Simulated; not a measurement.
# Formation energy and levels of the hydrogen interstitial H_i (6-fold void) in BaLiF3 (Pm-3m)

Charge states of H_i (6-fold void) in BaLiF3 (Pm-3m), set against the band edges. Model: a cell of 80 host atoms with 1 H put in.

Calculated with an electronic-structure code; place-levels on PBEsol runs: charge-transition levels and formation energies with image-charge correction and potential alignment at the atomic sites.

**1. Set-up**

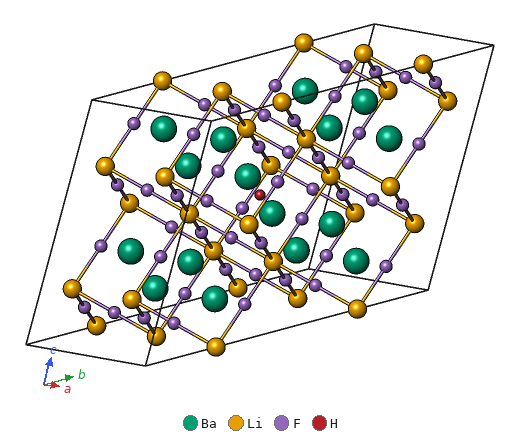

The starting structure, seen slightly off an axis (barium teal, lithium orange, fluorine purple, hydrogen red). Some periodic images of atoms are drawn too.

The cell holds 81 atoms: 16 Ba, 16 Li, 48 F and 1 H. Its edges and angles: a = 11.197 Å, b = 11.197 Å, c = 11.197 Å, α = 60.0°, β = 60.0°, γ = 60.0°. It derives from BaLiF3 (space group Pm-3m). Nearest the centre at fractional (0.625, 0.375, 0.625): H81 at 0.00 Å, F58 at 1.98 Å, F55 at 1.98 Å, Ba52 at 1.98 Å, F76 at 1.98 Å, F77 at 1.98 Å, Ba71 at 1.98 Å, Li53 at 2.80 Å.

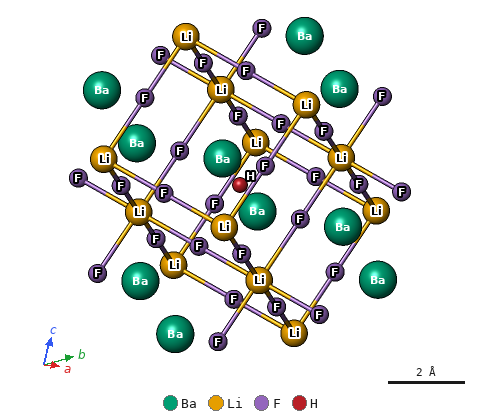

The atoms within 5 Å of the centre.

Coordinates:

```xyz
81
Lattice="0.0000 7.9172 7.9172 7.9172 0.0000 7.9172 7.9172 7.9172 0.0000" Properties=species:S:1:pos:R:3 pbc="T T T"
Ba    0.0000    0.0000    0.0000
Ba    3.9586    3.9586    3.9586
Li    1.9793    1.9793    1.9793
Li    5.9379    5.9379    5.9379
F     3.9586    1.9793    1.9793
F     0.0000    1.9793    1.9793
F     1.9793    1.9793    0.0000
F     1.9793    1.9793    3.9586
F     1.9793    0.0000    1.9793
F     1.9793    3.9586    1.9793
Ba    3.9586    3.9586    0.0000
Ba    7.9172    7.9172    3.9586
Li    5.9379    5.9379    1.9793
Li    9.8965    9.8965    5.9379
F     7.9172    5.9379    1.9793
F     3.9586    5.9379    1.9793
F     5.9379    5.9379    0.0000
F     5.9379    5.9379    3.9586
F     5.9379    3.9586    1.9793
F     5.9379    7.9172    1.9793
Ba    3.9586    0.0000    3.9586
Ba    7.9172    3.9586    7.9172
Li    5.9379    1.9793    5.9379
Li    9.8965    5.9379    9.8965
F     7.9172    1.9793    5.9379
F     3.9586    1.9793    5.9379
F     5.9379    1.9793    3.9586
F     5.9379    1.9793    7.9172
F     5.9379    0.0000    5.9379
F     5.9379    3.9586    5.9379
Ba    7.9172    3.9586    3.9586
Ba   11.8758    7.9172    7.9172
Li    9.8965    5.9379    5.9379
Li   13.8551    9.8965    9.8965
F    11.8758    5.9379    5.9379
F     7.9172    5.9379    5.9379
F     9.8965    5.9379    3.9586
F     9.8965    5.9379    7.9172
F     9.8965    3.9586    5.9379
F     9.8965    7.9172    5.9379
Ba    0.0000    3.9586    3.9586
Ba    3.9586    7.9172    7.9172
Li    1.9793    5.9379    5.9379
Li    5.9379    9.8965    9.8965
F     3.9586    5.9379    5.9379
F     0.0000    5.9379    5.9379
F     1.9793    5.9379    3.9586
F     1.9793    5.9379    7.9172
F     1.9793    3.9586    5.9379
F     1.9793    7.9172    5.9379
Ba    3.9586    7.9172    3.9586
Ba    7.9172   11.8758    7.9172
Li    5.9379    9.8965    5.9379
Li    9.8965   13.8551    9.8965
F     7.9172    9.8965    5.9379
F     3.9586    9.8965    5.9379
F     5.9379    9.8965    3.9586
F     5.9379    9.8965    7.9172
F     5.9379    7.9172    5.9379
F     5.9379   11.8758    5.9379
Ba    3.9586    3.9586    7.9172
Ba    7.9172    7.9172   11.8758
Li    5.9379    5.9379    9.8965
Li    9.8965    9.8965   13.8551
F     7.9172    5.9379    9.8965
F     3.9586    5.9379    9.8965
F     5.9379    5.9379    7.9172
F     5.9379    5.9379   11.8758
F     5.9379    3.9586    9.8965
F     5.9379    7.9172    9.8965
Ba    7.9172    7.9172    7.9172
Ba   11.8758   11.8758   11.8758
Li    9.8965    9.8965    9.8965
Li   13.8551   13.8551   13.8551
F    11.8758    9.8965    9.8965
F     7.9172    9.8965    9.8965
F     9.8965    9.8965    7.9172
F     9.8965    9.8965   11.8758
F     9.8965    7.9172    9.8965
F     9.8965   11.8758    9.8965
H     7.9172    9.8965    7.9172
```

Screening for the image-charge correction: ε∞ = 2.69, ε0 = 15.66, computed on the host (DFPT, PBEsol).

The cell's shortest repeat is 11.2 Å.

**2. What was run first**

Levels follow from differences of total energies between charge states, each relaxed by itself.

Each atom starts 0.05 Å or so off its site in a random direction: a symmetric start keeps its symmetry, and would miss off-centre moves and Jahn–Teller distortions. Forces are taken at the zone centre alone. The cell holds 1 electron more than the neutral one, with a uniform background that keeps it neutral on the whole.

One state's input; the others differ in charge, spin, start and seed, and in occupations where the table says so.

The input, qm1.relax/input.yaml:

```yaml
crystal:
  lattice:
    - [0.0, 3.95861044, 3.95861044]
    - [3.95861044, 0.0, 3.95861044]
    - [3.95861044, 3.95861044, 0.0]
  atoms:
    - { symbol: Ba, position: [0.0, 0.0, 0.0] }
    - { symbol: Ba, position: [0.5, 0.5, 0.5] }
    - { symbol: Li, position: [0.25, 0.25, 0.25] }
    - { symbol: Li, position: [0.75, 0.75, 0.75] }
    - { symbol: F, position: [0.0, 0.5, 0.5] }
    - { symbol: F, position: [0.5, 0.0, 0.0] }
    - { symbol: F, position: [0.0, 0.0, 0.5] }
    - { symbol: F, position: [0.5, 0.5, 0.0] }
    - { symbol: F, position: [0.0, 0.5, 0.0] }
    - { symbol: F, position: [0.5, 0.0, 0.5] }
  supercell: [2, 2, 2]
  defects: [{ interstitial: { symbol: H, position: [0.625, 0.375, 0.625] } }]
total_charge: -1
basis:
  ecutwfc: 420
  xc_grid: 2
hamiltonian:
  xc: pbesol
kpoints:
  mp_grid: { grid: [1, 1, 1] }
scf:
  occupations: { method: fixed }
  max_iter: 60
output:
  forces: true
  charged_corrections: { epsilon: 2.69, static_epsilon: 15.66 }
relax:
  f_tol: 0.02
  max_steps: 80
  random_displacement: { amplitude: 0.05, seed: 525 }
checkpoint:
  write: "../qm1.relax.run"
  compress: false
  write_wavefunctions: true
  write_every: 100000
```

Started as:

```sh
$ dft run input.yaml --threads 4 --pin off --max-ram 6594MiB --backend cpu --events-out ev --progress --plain --runs-dir out
```

The relaxed structure is kept and the sampling changed to a 2×2×2 shifted mesh.

The run of this state that the levels use, under PBEsol:

The input, qm1.point/input.yaml:

```yaml
crystal:
  checkpoint: "../qm1.relax.run"
  host: checkpoint
total_charge: -1
basis:
  ecutwfc: 420
  xc_grid: 2
hamiltonian:
  xc: pbesol
kpoints:
  mp_grid: { grid: [2, 2, 2], shift: [0.5, 0.5, 0.5] }
scf:
  occupations: { method: fermi_dirac, width: 0.01 }
  max_iter: 60
output:
  forces: true
  eigenvalues: true
  charged_corrections:
    epsilon: 2.69
    static_epsilon: 15.66
    defect_position: [0.625, 0.375, 0.625]
  eigenstates: { localisation: true }
  populations: true
  band_densities: [{ bands: [v1, v1] }, { bands: [c1, c1] }]
  write_density: true
  write_potential: true
  volumetric_format: npy
  elf: true
checkpoint:
  read: "../qm1.relax.run"
  write: "../qm1.point.run"
  compress: false
  write_wavefunctions: false
  write_every: 100000
```

Relaxations under PBEsol at the zone centre alone; times on 4 threads of Intel Xeon Platinum 8488C (Sapphire Rapids), shared host:

```csv
charge,moment (μB),occupations,outcome,steps,largest displacement against the far atoms (Å),time
−1,0,fixed,converged,11,0.68,48 s
0,1,fixed,converged,10,0.80,96 s
+1,0,fixed,converged,11,1.33,51 s
```

Single points under PBEsol at a 2×2×2 shifted mesh; times on 4 threads of Intel Xeon Platinum 8488C (Sapphire Rapids), shared host:

```csv
charge,moment (μB),occupations,outcome,time
−1,0,fermi-dirac,converged,65 s
0,1,fermi-dirac,converged,2.5 min
+1,0,fermi-dirac,converged,63 s
```

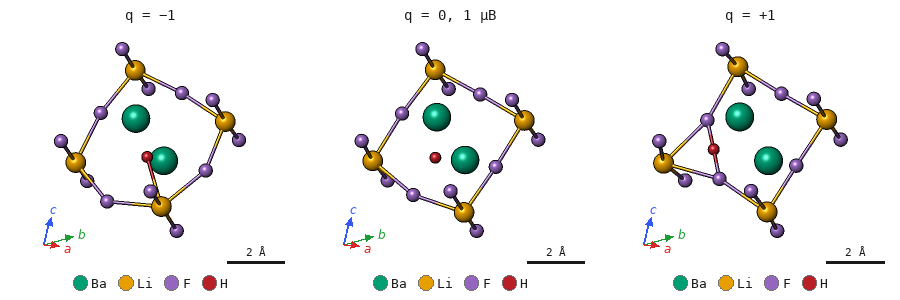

The structures near the centre after relaxation with PBEsol, by charge.

Distances (Å) from H81 to the nearest atoms after relaxation with PBEsol:

```csv
charge,moment (μB),1.,2.,3.,4.,5.,6.
−1,0,Li 1.99,F 2.13,Ba 2.21,Ba 2.21,F 2.24,F 2.48
0,1,F 1.56,F 2.16,F 2.26,Li 2.28,Ba 2.32,Ba 2.32
+1,0,F 1.14,F 1.14,Li 1.83,F 2.46,F 2.46,Ba 2.62
```

**3. place-levels, PBEsol**

A charged cell interacts with its images and the background, and its potential has another zero than the host's. place-levels removes the first by a point-charge model, screened by the static dielectric constant since the ions have relaxed around the charge, and the second by comparing potentials at atoms far from the defect.

The host is a run of the defect-free crystal in the same cutoffs, grids and k-points, so that basis and sampling errors cancel in part in the differences. Chemical potentials are energies per atom of H (H2 molecule), run with the same functional and cutoff.

The input, levels.point.yaml:

```yaml
host:
  run: host.point.run
states: [qm1.point.run, q0_M1.point.run, qp1.point.run]
geometry_from:
  qm1.point.run: qm1.relax.run
  q0_M1.point.run: q0_M1.relax.run
  qp1.point.run: qp1.relax.run
chemical_potentials:
  H:
    energy: -15.609288
    dataset: "<sha256 of the dataset>"
```

Started as:

```sh
$ dft place-levels levels.point.yaml -- --threads 4 --pin off --max-ram 6594MiB
```

Numbers of over 12 decimals in the logs are rounded to 6 here.

What it wrote:

```text
[... repeated set-up lines and file paths are left out, and long positions are rounded to six places ...]
(+1/0) 5.716 eV above the valence edge, 0.901 eV under the conduction edge; not on the lower envelope
(0/-1) 4.280 eV above the valence edge, 2.337 eV under the conduction edge; not on the lower envelope
(+1/-1) 4.998 eV above the valence edge, 1.619 eV under the conduction edge: charges between them are lowest nowhere
formation energy of charge +1: -2.462 eV with the Fermi level at the valence edge
formation energy of charge 0: +3.255 eV with the Fermi level at the valence edge
formation energy of charge -1: +7.535 eV with the Fermi level at the valence edge
  edges by pbesol of host.levels_from (<dir>), its mesh sampled to repeats of 22.39 Å (the valence edge +0.014 eV and the conduction edge -0.190 eV from those of the host's own run), gap 6.617 eV; the host is sampled to repeats of 22.39 Å
  the defect's cells are sampled to repeats of 22.39 Å, like sampling
  charge +1: -135641.8117 eV with its correction of +0.160 eV, at epsilon 15.66, aligned at sites: +0.0269 eV, mean over 30 atomic sites at or beyond 5.60 Å from the defect at [0.6250, 0.3750, 0.6250], with +0.000000 for the charge's moments and without [...]
  charge 0: +0.000 eV for its dipole among its images, +0.023 omitted
  charge -1: -135621.7192 eV with its correction of +0.175 eV, at epsilon 15.66, aligned at sites: -0.0420 eV, mean over 30 atomic sites at or beyond 5.60 Å from the defect at [0.6250, 0.3750, 0.6250], with -0.004987 for the charge's moments and without [...]
  of states[2] (qp1.point.run): how wide its charge is, is not read beside other atoms or cores, and a band state would take no correction. [...]
  of states[0] (qm1.point.run): how wide its charge is, is not read beside other atoms or cores, and a band state would take no correction. [...]
Finding the band edges on the unit cell
Warning: crystal.symmetry: narrowed to the stabiliser of the k-point mesh — unitary ops 96 → 24; [...]
scf.lower_state_search is light: the run mostly follows only what its SCF or, in some runs, a test of equal spin channels shows. [...]
Engine: dft, x86_64-unknown-linux-gnu
Pseudopotentials: kind: paw
Pseudopotential: Ba, paw, valence charge 10, recommended cutoff 420 eV (normal), Ba.paw, content sha256 <sha256 of the dataset>
Pseudopotential: Li, paw, valence charge 3, recommended cutoff 420 eV (normal), Li.paw, content sha256 <sha256 of the dataset>
Pseudopotential: F, paw, valence charge 7, recommended cutoff 420 eV (normal), F.paw, content sha256 <sha256 of the dataset>
Functional definition: PBEsol
  name "PBEsol"
  cite "Perdew et al., Phys. Rev. Lett. 100, 136406 (2008) doi:10.1103/PhysRevLett.100.136406"
  cite "Perdew, Burke & Ernzerhof, Phys. Rev. Lett. 77, 3865 (1996) doi:10.1103/PhysRevLett.77.3865"
  parent pbesol
  exchange = pbesol_x
  correlation = pbesol_c
Crystal: 10 atoms, lattice volume = 124.068 Å³
Basis set: ecut = 420 eV, 2421 PW (Γ), exchange–correlation on 80×80×80 points (8 copies of the dense FFT grid, shifted against one another)
Bands: 44, of which v1, the nominal top of the filled ones, is band 34 counted from 1 (33 counted from 0)
Symmetry: 24 space group operations
k-points: 10 of 64
Non-local potential: Ba, projectors of the file, l = 0: 3, l = 1: 2, l = 2: 2, l = 3: 2
Non-local potential: Li, projectors of the file, l = 0: 3, l = 1: 2, l = 2: 1
Non-local potential: F, projectors of the file, l = 0: 2, l = 1: 2, l = 2: 1
PAW form: soft (Blöchl's): semilocal exchange-correlation on the pseudo side does not see the compensation charge
PAW frozen core: Ba, regenerated for the run's functional, and the local potential with it (the file was generated under x = pbe(κ = 0.804, μ = 0.219515), c = pbe(β = 0.066725))
PAW frozen core: F, regenerated for the run's functional, and the local potential with it (the file was generated under x = pbe(κ = 0.804, μ = 0.219515), c = pbe(β = 0.066725))
PAW one-centre angular grid: Ba, 194 points (default); XC on 64 Gauss nodes
PAW one-centre angular grid: Li, 110 points (default); XC on 64 Gauss nodes
PAW one-centre angular grid: F, 110 points (default); XC on 64 Gauss nodes
Initial density: superposition of atomic densities (neutral atoms: chi_scale 0, normalization atom), corrected by the library's trained network
Initial wavefunctions: pseudopotential atomic-orbital guess
Functional: x = pbesol(κ = 0.804, μ = 0.123457), c = pbesol(β = 0.046)
SCF iter   1: F=—  HF=-16952.390241 eV  |F-HF|=—  |Δ(HF+E_count)|=         —  Δρ=1.48e-2  dr2=1.71e-1  ethr=1.77e-3  ⟨swp⟩=8.1  Hψ=2222  notcnv=0  defer=2
all-band conjugate gradients solve this SCF's bands
preconditioner: auto → Resta (q_TF=auto, 2.468 Å⁻¹)  ε∞=3.5  [insulator: Δε(μ)=6.596 eV  Ē_g=16.765 eV  σ=0.010 eV  W_gap=1.00  n_scr=26 (ndim 8)  ℏωp=26.7 eV  f_vac=0.000  D(μ)=0.00/eV (n_scr^D=0)  ε∞_Penn≈3.5]
SCF iter   2: F=—  HF=-16952.336635 eV  |F-HF|=—  |Δ(HF+E_count)|=   5.36e-2  Δρ=2.47e-3  dr2=2.58e-3  ethr=2.51e-4  ⟨swp⟩=2.6  Hψ=884  notcnv=0  defer=40
SCF iter   3: F=—  HF=-16952.336377 eV  |F-HF|=—  |Δ(HF+E_count)|=   2.59e-4  Δρ=1.01e-3  dr2=8.25e-4  ethr=3.79e-6  ⟨swp⟩=2.0  Hψ=800  notcnv=0  defer=40
SCF iter   4: F=—  HF=-16952.336519 eV  |F-HF|=—  |Δ(HF+E_count)|=   1.42e-4  Δρ=2.43e-4  dr2=4.26e-5  ethr=1.21e-6  ⟨swp⟩=2.0  Hψ=791  notcnv=0  defer=40
SCF iter   5: F=—  HF=-16952.336583 eV  |F-HF|=—  |Δ(HF+E_count)|=   6.38e-5  Δρ=2.78e-5  dr2=8.72e-7  ethr=6.27e-8  ⟨swp⟩=2.2  Hψ=619  notcnv=0  defer=40
SCF iter   6: F=-16952.336584 eV  HF=-16952.336584 eV  |F-HF|=9.40e-9  |Δ(HF+E_count)|=   1.16e-6  Δρ=2.98e-6  dr2=1.18e-8  ethr=1.47e-10  ⟨swp⟩=9.6  Hψ=1911  notcnv=0
SCF 1 converged in 6 iterations: F = -16952.336584 eV  dr2 = 1.18e-8
  greatest PAW one-centre occupation: 1.000 electrons in one spin orbital (limit 2), on the Li atom at site 3 (counted from 0), in its partial waves of l = 0
NSCF: frozen V_eff on 32 k-points
NSCF: frozen V_eff on 32 k-points
[...]
SCF converged after 6 iterations
Free energy (F): -16952.336584 eV
Harris-Foulkes:  -16952.336584 eV  (|F-HF|=9.40e-9)
Internal energy: -16952.336584 eV  (E = F + TS)
E sigma→0 (E₀):  -16952.336584 eV
Fermi energy:    8.445912 eV
--- Per-component energies (eV) ---
  E_band       = -283.508206
  E_kinetic    = 1626.635198
  E_local      = -3771.037372  (includes V_loc(G=0)·N_el)
  E_nonlocal   = 492.966741
  E_hartree    = 1388.255289
  E_xc         = -833.737477
  E_vxc        = -916.473207  (∫ρ·V_xc dr)
  E_paw        = -11481.935593  (= ΣΔE_a)
  E_vpaw       = -492.121690  (= ΣTr[D̂ρ^β])
  E_aug_tail   = 0.012333  (compensation charges beyond the density's cutoff)
  E_ewald      = -4374.053224
  E_core_change = 0.557522  (= ΣΔE_core)
  E_smearing   = -0.000000  (= −TS)
  E_closure    = 0.000000  (closes the sum)
  Σ components = -16952.336584   (vs F -16952.336584, Δ=0.00e0)
  [band-id]    e_kinetic+e_local+e_nonlocal+2·e_hartree+e_vxc+e_vpaw+e_augmentation_tail = -283.507420   (vs E_band -283.508206, Δ=7.86e-4)
--- Band table (eV; the first three rows and the last of 10) ---
  k-point 0: bands = ["-34.9815", "-34.9769", "-18.3408", "-17.9860", [... 36 left out ...] "15.0895", "15.0895", "15.1319", "16.5872"]
  k-point 1: bands = ["-34.9806", "-34.9778", "-18.2510", "-18.0316", [... 36 left out ...] "15.1648", "15.3402", "15.4234", "15.7119"]
  [... further k-points left out ...]
  band table: 44 of 44 bands, residual norms ≤ 1.0e-3 eV; checked for missing levels (by up to 5 random probe vectors, on a GPU possibly others besides, in at most 1 round, or by a solve in the whole basis): settled at every k-point
Analysis tables were printed to stdout; those that stand in <dir> are files there too
```

Elapsed: 6.9 s, on 4 threads of Intel Xeon Platinum 8488C (Sapphire Rapids), shared host.

The column dr2 measures how far the density is from self-consistency, as an energy; F and HF (Harris–Foulkes) agree once it is small.

(Part 1 of 2 ends here.)

[Logs are printed without paths, hosts, clocks, repeated set-up lines and the standing remarks that a program may print on its own settings, such as how far it seeks lower states.]

[Hosts, paths, dates, database ids (printed as entryN), source tags and the programs' standing remarks are cut or masked in the printed files.]

[Where a table of states has a column of steps, it counts the stored structures, which are thinned; the runs took as many ionic steps or more.]

[A defect's name tells the site on which it was built; relaxed atoms can leave that site.]

[For some hosts the program warned that the k-mesh of the response run may be too coarse for force constants and the static dielectric constant; such warnings are not shown here.]
